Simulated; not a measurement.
# Ta2O5: what the electrons do

Space group P2/m; the calculation finds a residual pressure of about 4 GPa at this fixed cell. The cell comes from a database of computed structures, not from a measurement.

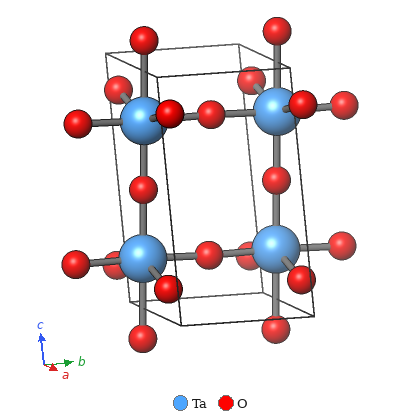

The conventional cell.

Input file:

```
crystal:
  lattice:
    - [3.8414080139, 0.0, 0.0]
    - [0.0, 3.86271575, 0.0]
    - [-1.8189421445, 0.0, 6.5289594201]
  atoms:
    - { symbol: Ta, position: [0.64953073, 0.0, 0.79131453] }
    - { symbol: Ta, position: [0.35046927, 0.0, 0.20868547] }
    - { symbol: O, position: [0.6621243, 0.5, 0.79832929] }
    - { symbol: O, position: [0.3378757, 0.5, 0.20167071] }
    - { symbol: O, position: [0.18976057, 0.0, 0.87062125] }
    - { symbol: O, position: [0.81023943, 0.0, 0.12937875] }
    - { symbol: O, position: [0.5, 0.0, 0.5] }
basis:
  ecutwfc: 420
  fft_grid_basis: typed
kpoints:
  mp_grid: { grid: [8, 8, 4] }
hamiltonian:
  xc: pbe
scf:
  occupations: { method: gaussian, width: 0.05 }
output:
  forces: true
  stress: true
  eigenvalues: true
  bader: true
  write_density: true
  volumetric_format: npy
  elf: true
```

Command:

```sh
dft run input.yaml --threads 2 --pin off --max-ram 4096MiB --backend cpu --events-out ev --progress --plain --runs-dir out
```

The picture shows the conventional cell (a = 3.84 Å, b = 3.86 Å, c = 6.78 Å, α = 90.00°, β = 105.57°, γ = 90.00°).

Level of theory: DFT PBE, scalar-relativistic, plane waves, PAW.

Core electrons are frozen (PAW), so the maps are meaningful between the atoms, not at the nuclei.

Part 1: Bonding charge

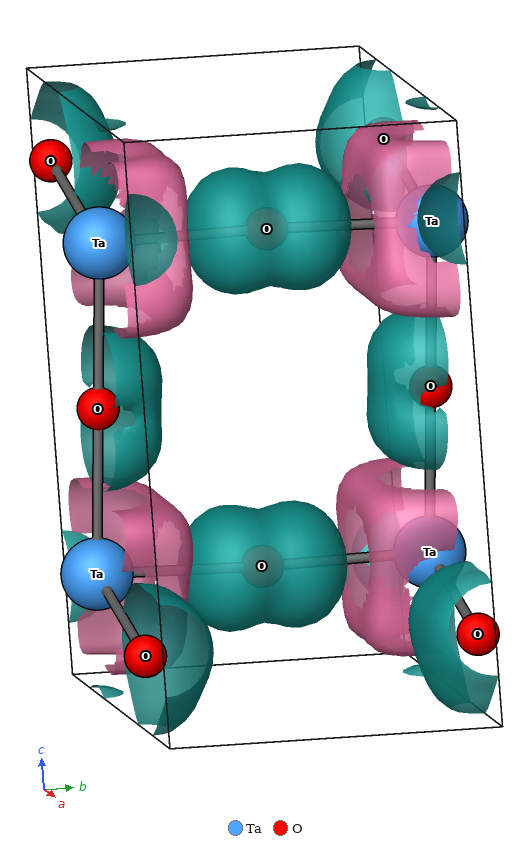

Bonding charge density, ρ(crystal) − Σ ρ(neutral atoms): teal surfaces at +0.08 and pink ones at −0.08 e/Å³, in the conventional cell seen slightly off an axis (the regions close to the nuclei are left out). Cores are masked to 1.0 Å (Ta) and 0.6 Å (O).

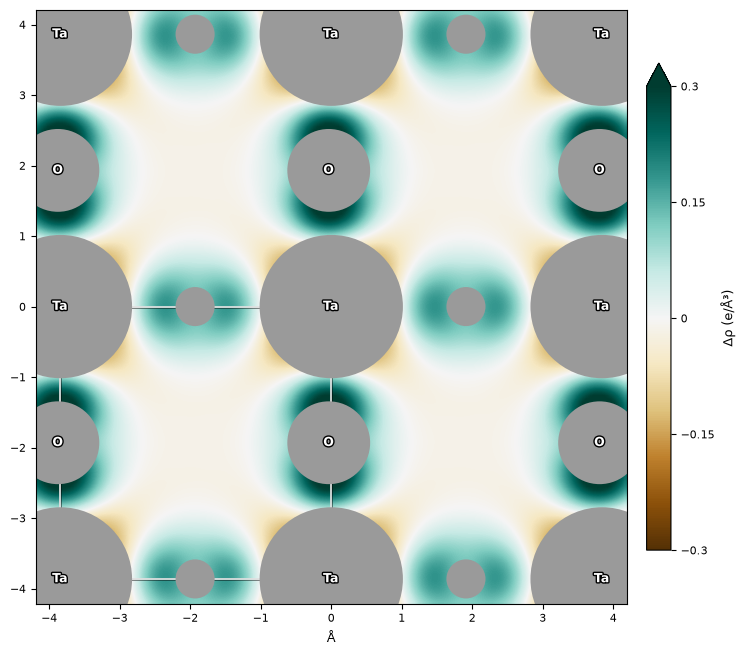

Also shown: a map on the (001) plane of the conventional cell, with grey discs over the atomic cores.

Read the map: where is density gained and where lost?

O–Ta (1.90 Å): Δρ is +0.05 e/Å³ at the midpoint (inside or at the edge of a masked core, so read it with care).
- Ta–Ta (3.33 Å): Δρ is −0.02 e/Å³ at the midpoint (this contact isn't in the plane drawn).
- Over the whole cell, outside the masked cores, the largest gain lies at the edge of the masked core of O, and the largest loss lies at the edge of the masked core of Ta.
- The rearranged charge, half the integral of |Δρ|, is about 0.34 e an atom.
- Bader charges: Ta +2.96 and O −1.23 to −1.15 e.

Part 2: Doping

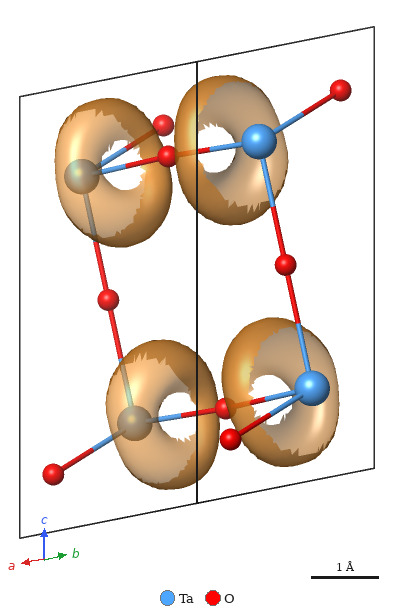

*Where the extra electron sits when 0.25 electron is added to the 7-atom cell of the calculation (uniform compensating background, atoms fixed); the change of density for each carrier, counted positive where the carrier is: orange surfaces at +0.02, none at −0.02 1/Å³, in the conventional cell seen along [110] (the regions close to the nuclei are left out). Cores are masked to 1.0 Å (Ta) and 0.6 Å (O).*

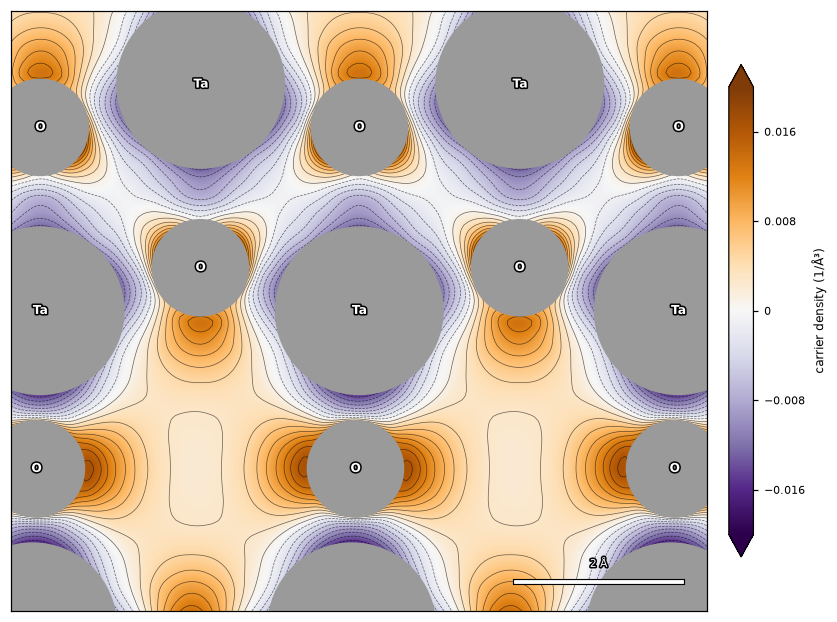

The same field as a map on the (010) plane of the conventional cell, with grey discs over the atomic cores.

Describe the change of density.

Summed over atomic cells sized by the Bader volumes, the added electron divides as O about 65 % and Ta about 35 %; the most favoured element is Ta, which fills 20 % of the volume.
- Over the whole cell, outside the cores, it is densest at the edge of the masked core of Ta.
- The counter-flow of charge adds up to under 0.1 e for each carrier.
- These are shares of the net change, screening included; the states that take the carrier can be more concentrated.

Part 3: Change of volume

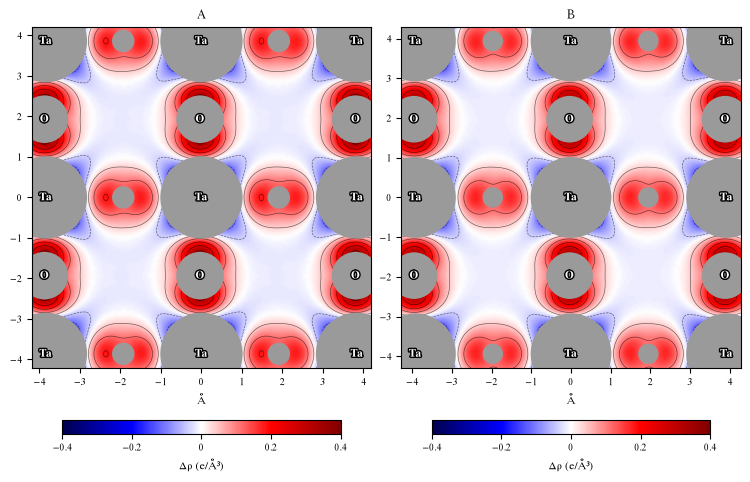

Ta2O5: deformation density on the (001) plane of the conventional cell at two volumes, with the same fractional coordinates and one colour scale. Grey discs cover the cores. Panel B has 106 % of the volume of panel A.

How do bonds, bonding charge and pressure respond to this change of volume?

The pressure is 4.2 GPa in A and −8.1 GPa in B.
- Bader charges in A: Ta +2.96 and O −1.23 to −1.15 e; in B: Ta +2.94 and O −1.23 to −1.15 e.
- The rearranged charge is 0.34 e an atom in A and 0.33 e in B.

Part 4: Putting it together

Charge passes from Ta (Pauling electronegativity 1.50) to O (3.44), the direction that the scale predicts; the Bader charges fall short of whole formal charges, as they usually do. The two pressures give a mean stiffness −ΔP/Δln V of about 211 GPa over this range, with the atoms held at their fractional positions.

Run times: 38 s (base cell), 37 s (electron) and 40 s (scaled cell), on 2 threads of Arm Neoverse V2, with other jobs on the host.
